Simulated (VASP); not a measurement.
# LaAsRuO with LDA: from relaxation to properties, part 8 of 8

Wanted: the relaxed cell of LaAsRuO and its properties. The start is a computed cell from the Materials Project.

VASP 6.6.1; LDA, no spin polarisation; plane waves and PAW (La, As, Ru_pv, O).

Still holding for the runs below: This run has no spin polarisation, although Ru can carry a moment. The k-mesh is coarse for a metal.

So far. Step 14 (Volume scan with LDA, volume scale 1.04): The run ends at a pressure of -3.94 GPa, with forces up to 0.26 eV/Å.

## (15) Volume scan with LDA, volume scale 1.06

A prediction first. A parabola through the 6 pressures of evenly scaled cells so far, P = -0.06 -107.6 t +225 t² GPa with t = ln(V/V₁) and V₁ the volume at scale 1, gives -5.57 GPa at t = +0.0583.

Input file INCAR:

```
SYSTEM = LaAsRuO
PREC = Accurate
ENCUT = 520
EDIFF = 1E-06
NELM = 100
ISMEAR = 0
SIGMA = 0.05
LREAL = .FALSE.
ALGO = Normal
GGA = CA
NBANDS = 44
LASPH = .TRUE.
LORBIT = 11
LWAVE = .FALSE.
LCHARG = .FALSE.
KPAR = 4
ISIF = 2
```

Input file POSCAR:

```
LaAsRuO
1.0
    4.1605482145      0.0000000000      0.0000000000
    0.0000000000      4.1605482145      0.0000000000
    0.0000000000      0.0000000000      8.8834275358
La As Ru O
2 2 2 2
Direct
    0.0000000000      0.5000000000      0.7903688671
    0.5000000000      0.0000000000      0.2096311329
    0.0000000000      0.5000000000      0.4321408285
    0.5000000000      0.0000000000      0.5678591715
    0.0000000000      0.0000000000      0.0000000000
    0.5000000000      0.5000000000      0.0000000000
    0.0000000000      0.0000000000      0.5000000000
    0.5000000000      0.5000000000      0.5000000000
```

Input file KPOINTS:

```
Automatic mesh
0
Gamma
6 6 3
0 0 0
```

Potentials, in the order of the species: La, As, Ru_pv and O (LDA family, release 64).

On the command line:

```
$ mpirun -np 4 vasp_std
```

The program printed:

```text
[... set-up lines as in an earlier step ...]
 entering main loop
       N       E                     dE             d eps       ncg     rms          rms(c)
DAV:   1     0.899839529577E+03    0.89984E+03   -0.31529E+04  1976   0.233E+03
DAV:   2     0.130786420514E+03   -0.76905E+03   -0.74345E+03  2032   0.479E+02
DAV:   3    -0.222743236310E+02   -0.15306E+03   -0.14778E+03  2616   0.222E+02
DAV:   4    -0.565945921131E+02   -0.34320E+02   -0.32937E+02  3248   0.729E+01
[...]
DAV:  13    -0.560543338157E+02   -0.16402E-04   -0.35452E-04  3184   0.891E-02    0.188E-02
DAV:  14    -0.560543343830E+02   -0.56722E-06   -0.26878E-05  3000   0.332E-02    0.928E-03
DAV:  15    -0.560543345364E+02   -0.15341E-06   -0.24266E-06  1688   0.110E-02
   1 F= -.56054335E+02 E0= -.56050988E+02  d E =-.669380E-02
```

Wall time 25 s (4 MPI ranks of Intel Xeon 6975P-C (Granite Rapids), shared host); peak memory 1.2 GiB.

From OUTCAR (step 15):

```text
  Total       -5.9133510     -5.9133510     -4.2523617      0.0000000      0.0000000      0.0000000
  in kB      -61.6116104    -61.6116104    -44.3056490      0.0000000      0.0000000      0.0000000
  external PRESSURE =     -55.8429566 kB  Pullay stress =       0.0000000 kB

 POSITION                                       TOTAL-FORCE (eV/Angst)
 -----------------------------------------------------------------------------------
      0.00000      2.08027      7.02118         0.000000      0.000000      0.250033
      2.08027      0.00000      1.86224        -0.000000     -0.000000     -0.250033
      0.00000      2.08027      3.83889         0.000000     -0.000000      0.376380
      2.08027      0.00000      5.04454         0.000000      0.000000     -0.376380
      0.00000      0.00000      0.00000         0.000000      0.000000      0.000000
      2.08027      2.08027      0.00000        -0.000000     -0.000000      0.000000
      0.00000      0.00000      4.44171         0.000000      0.000000      0.000000
      2.08027      2.08027      4.44171        -0.000000     -0.000000      0.000000
 -----------------------------------------------------------------------------------
    total drift:                                0.000000     -0.000000     -0.000000

  FREE ENERGIE OF THE ION-ELECTRON SYSTEM (eV)
  ---------------------------------------------------
  free  energy   TOTEN  =       -56.0543345364 eV

  energy  without entropy=      -56.0476407380  energy(sigma->0) =      -56.05098764

[... 1 part as in an earlier step ...]

[... 2 further parts left out ...]
[key lines of the parts left out:]
E-fermi :   7.5279
```

The pressure falls from -3.94 to -5.58 GPa. The parabola predicted -5.57 GPa, +0.01 GPa off.

## (16) The series together

Times are for 4 MPI ranks of Intel Xeon 6975P-C (Granite Rapids), shared host. The series side by side:

```csv
no.,volume scale,energy above the lowest point (meV/atom),pressure (GPa),time,memory (GiB)
1,0.94,24.49,7.459,23 s,1.1
2,0.96,10.62,4.689,24 s,1.1
3,0.98,2.65,2.201,24 s,1.1
4,1,0,-0.05873,26 s,1.1
5,1.02,2.24,-2.104,25 s,1.2
6,1.04,8.93,-3.944,25 s,1.2
7,1.06,19.61,-5.584,25 s,1.2
```

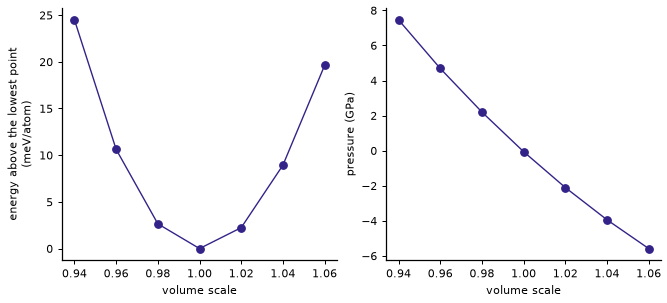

The series as plots.

## (17) Fit for LDA

This step: Birch-Murnaghan fit, LDA; plane waves and PAW (VASP 6.6.1).

This step runs nothing: it gathers the runs above.

Numbers from this step:

- pressure derivative of the bulk modulus: 3.736
- r.m.s. error of the fit: 7.89e-6 eV/atom
- minimum inside the sampled range: yes
- bulk modulus: 107.3 GPa
- equilibrium volume of the fit: 18.14 Å³/atom

The energy above the fitted minimum by volume:

```csv
volume (Å³/atom),energy above the fitted minimum (eV/atom)
17.046,0.0245
17.408,0.0106
17.771,0.00264
18.134,-5.4e-6
18.496,0.00223
18.859,0.00892
19.222,0.0196
```

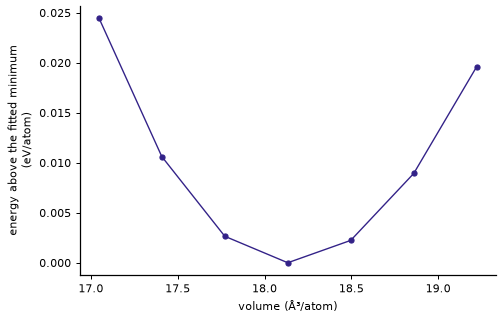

Energy above the fitted minimum against volume.

The fitted volume lies +0.05 % from the relaxed one. The atoms bear forces along the scan, since they were held; freeing them would lower the modulus.

## (18) Summary of results

| Item | Value |
| --- | --- |
| relaxed volume | 18.13 Å³/atom |
| relaxed conventional cell a, b, c | 4.081, 4.081, 8.713 Å |
| space group after relaxing, within 0.02 Å | P4/nmm (No. 129) |
| band gap | none, a metal |
| DOS at the Fermi level | 5.74 states/eV/cell |
| highest zone-centre mode | 259 cm⁻¹ |
| imaginary zone-centre modes | 7, down to 292i cm⁻¹ |
| largest field gradient Vzz | -421.60 V/Å² on As3 |
| bulk modulus from the fit | 107 GPa |
| volume from the fit | 18.1 Å³/atom |

With LDA, LaAsRuO relaxes to 18.13 Å³/atom in space group P4/nmm (held by the symmetry of the run), comes out as a metal and has a bulk modulus of 107 GPa at fixed shape and positions, an upper bound. Bands along the symmetry lines (LDA): Of the bands kept, 3 cross the Fermi level on this path. Zone-centre phonons (LDA): The highest mode in this list at Γ, 258.9 cm⁻¹, is mostly motion of O (74 % of the kinetic energy). 7 modes are imaginary, down to 292.3i cm⁻¹: the energy falls along them. Spin-orbit coupling is left out, and with elements this heavy it would split and shift bands near the Fermi level. The k-sampling is coarse for a metal, so the Fermi level, pressures and the shape of the cell carry errors. Magnetism was not tested. Imaginary modes at Γ mean that the cell would distort to a lower symmetry. No search among competing phases was made, and a listed structure need not be the one stable at ambient conditions. All values are for a static lattice at zero temperature.

[Lines on the potential files, build, host, timing and source positions are cut from VASP's logs without a mark.]

[Logs are printed without paths, hosts, clocks, repeated set-up lines and the standing remarks that a program may print on its own settings, such as how far it seeks lower states.]

[Hosts, paths, dates, database ids (printed as entryN), source tags and the programs' standing remarks are cut or masked in the printed files.]

[A measured line is paired with the nearest computed mode of its activity, which favours agreement.]

[In band tables of VASP the shares of atoms and orbitals are scaled to a sum of 1 inside the atoms' spheres.]
